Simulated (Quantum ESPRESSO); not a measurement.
# square GeS₂ bilayer: projected density of states

Square GeS₂ bilayer, with a = 3.487 Å in the plane. A PBEsol calculation by Quantum ESPRESSO (a plane-wave cutoff of 544 eV and 8 × 8 × 1 k-points). The curves are smoothed (Gaussian, σ = 0.28 eV). Zero is the top of the valence band.

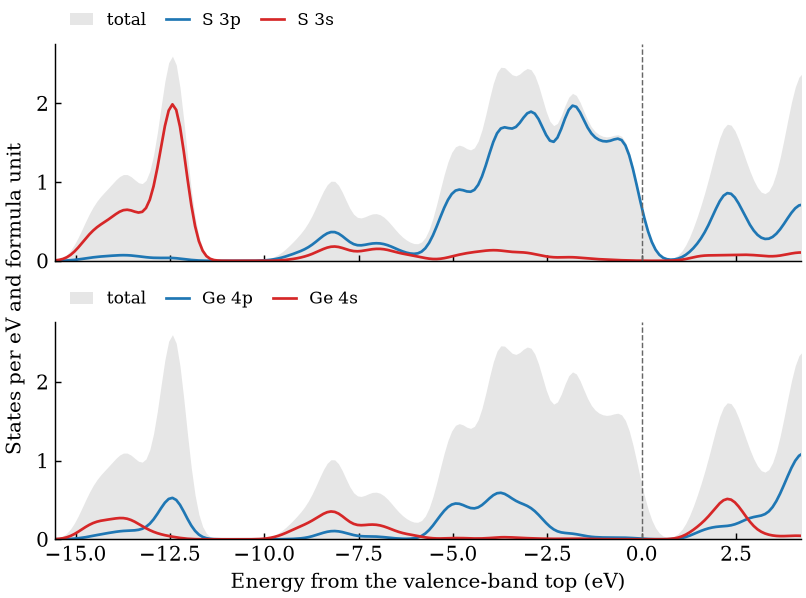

The uppermost 1 eV of the filled states is nearly all S 3p (97 %). Above the gap of 1.2 eV, the first 1.5 eV of empty states are a mix of S 3p (47 %), Ge 4s (29 %) and Ge 4p (11 %). The tallest filled peak in the plot stands near −12.4 eV and is mainly S 3s (77 %) with Ge 4p (20 %). The filled states in the plot form two groups, 2.5 eV from each other: 12 electrons per formula unit between −9.5 and 0.0 eV (S 3p leads) and 4 electrons per formula unit between −14.9 and −12.0 eV (S 3s leads).

PBEsol as a rule gives too small a gap.

Wall times in the study that this comes from, which may hold more runs than are used here (PBEsol, GeS2, 6 atoms, k-mesh 8×8×1, cutoff 544.2 eV), all on 8 MPI ranks of Arm Neoverse N1, shared host:

| program | run | wall time |
| --- | --- | --- |
| Quantum ESPRESSO's pw.x | SCF | 74 s |
| Quantum ESPRESSO's projwfc.x | projections | 1.7 s |

Each time is that of one step. Some steps read the files of earlier runs, which need not all be listed here.

[This study's Quantum ESPRESSO runs used version 7.5.]
